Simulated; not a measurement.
## Run report: CH$_{5}$BOSi, single-point calculation

CH$_{5}$BOSi, SMILES O[SiH]1BC1, computed with RKS r2SCAN/pcseg-2.

Some settings of this run were made unusual or wrong on purpose. The geometry comes from this level: PBE0-D4/def2-TZVP. Figures and captions count atoms from 1; the log counts them from 0 in places.

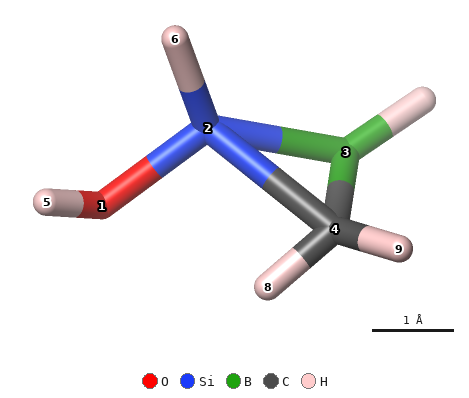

Figure 1. The input geometry (stick view, seen at a tilt; atoms are numbered from 1 in the order of the input).

Input file:
```yaml
crystal:
  periodic: [false, false, false]
  atoms:
    - {symbol: O, position_ang: [-0.886258, 0.739370, -1.600135]}
    - {symbol: Si, position_ang: [0.255873, 0.717457, -0.418695]}
    - {symbol: B, position_ang: [1.215548, -0.797793, 0.157191]}
    - {symbol: C, position_ang: [-0.142924, -0.948338, 0.725299]}
    - {symbol: H, position_ang: [-1.539712, 1.439831, -1.554434]}
    - {symbol: H, position_ang: [0.321380, 2.085969, 0.167870]}
    - {symbol: H, position_ang: [2.275083, -1.047142, 0.631495]}
    - {symbol: H, position_ang: [-1.073230, -0.907614, 0.146367]}
    - {symbol: H, position_ang: [-0.337262, -1.328042, 1.727841]}
basis:
  gaussian: {orbitals: pcseg-2, final_grid: {core_spheres: 1, valence_spheres: 1, degree: 1}}
hamiltonian: {xc: {name: r2SCAN}}
accuracy: high
output: {forces: true}
```

Launch command:
```bash
dft run in.yaml --threads 2 --pin off --events-out ev --progress --plain --max-ram 4352MiB
```

What the program printed:
```
Functional definition: r2SCAN
  name "r2SCAN"
  cite "Furness, Kaplan, Ning, Perdew & Sun, J. Phys. Chem. Lett. 11, 8208 (2020) doi:10.1021/acs.jpclett.0c02405"
  cite "Furness, Kaplan, Ning, Perdew & Sun, J. Phys. Chem. Lett. 11, 9248 (2020) doi:10.1021/acs.jpclett.0c03077"
  parent r2scan
  parameter k0 = 0.174
  parameter k1 = 0.065
  parameter a1 = 4.9479
  exchange = r2scan_x(k0 = k0, k1 = k1, a1 = a1)
  correlation = r2scan_c
3531 factors; integrals over basis functions are off by at most 1.2e-8 eV
mean field evaluation 1: about -11703.7071 eV, gradient 8.1e1 eV
mean field evaluation 2: about -11668.7221 eV, gradient 1.4e2 eV
mean field evaluation 4: about -11717.5050 eV, gradient 7.2e0 eV
mean field evaluation 8: about -11673.5103 eV, gradient 2.6e2 eV
mean field evaluation 16: about -11922.0757 eV, gradient 5.5e1 eV
mean field evaluation 32: about -11975.4200 eV, gradient 3.1e-1 eV
mean field -11975.42158934 eV, -440.0886261758 hartree, gradient 2.5e-8 eV, S^2 0.000000; 0 other end points of the search recorded, 0 dependent functions left out
the calculation of the forces begins
reference -11975.42158945 eV, -440.0886261798 hartree; 19, 19 occupied and 175, 175 virtual orbitals, 3531 factors
Total energy: -11975.42158945 eV, -440.0886261798 hartree
Atom 0 at    -0.886258     0.739370    -1.600135 Å, force    -6.806416    13.976653    39.332290 eV/Å
Atom 1 at     0.255873     0.717457    -0.418695 Å, force   -48.327794   -64.032659    15.710351 eV/Å
Atom 2 at     1.215548    -0.797793     0.157191 Å, force   -90.866955    -0.353821    19.082393 eV/Å
Atom 3 at    -0.142924    -0.948338     0.725299 Å, force    58.019094    23.356041   -38.019397 eV/Å
Atom 4 at    -1.539712     1.439831    -1.554434 Å, force    12.656758    -7.626538    -5.931722 eV/Å
Atom 5 at     0.321380     2.085969     0.167870 Å, force    31.587896     1.134806   -12.084838 eV/Å
Atom 6 at     2.275083    -1.047142     0.631495 Å, force    62.300220    23.636884    11.074514 eV/Å
Atom 7 at    -1.073230    -0.907614     0.146367 Å, force     1.534495    10.953220   -15.384833 eV/Å
Atom 8 at    -0.337262    -1.328042     1.727841 Å, force   -20.097299    -1.044587   -13.778759 eV/Å
Dipole moment:    -2.390692     0.169119     0.196329 e Å
```

Outcome:

```json
{"quantity": "outcome", "value": "converged"}
{"quantity": "total energy", "value": "−11975.4216 eV"}
{"quantity": "SCF solution under orbital rotations", "value": "stable"}
{"quantity": "largest force (length of the vector)", "value": "92.850 eV/Å"}
{"quantity": "dipole moment", "value": "11.55 D"}
{"quantity": "hardware", "value": "2 threads of Arm Neoverse V2, 23 GiB of memory available, shared host"}
{"quantity": "wall time", "value": "17 s (CPU time 33 s)"}
{"quantity": "peak memory", "value": "0.86 GiB"}
```

Diagnosis:

A setting was made wrong on purpose: grid. The run converged all the same; its numbers are those of the faulty input and shouldn't be used.
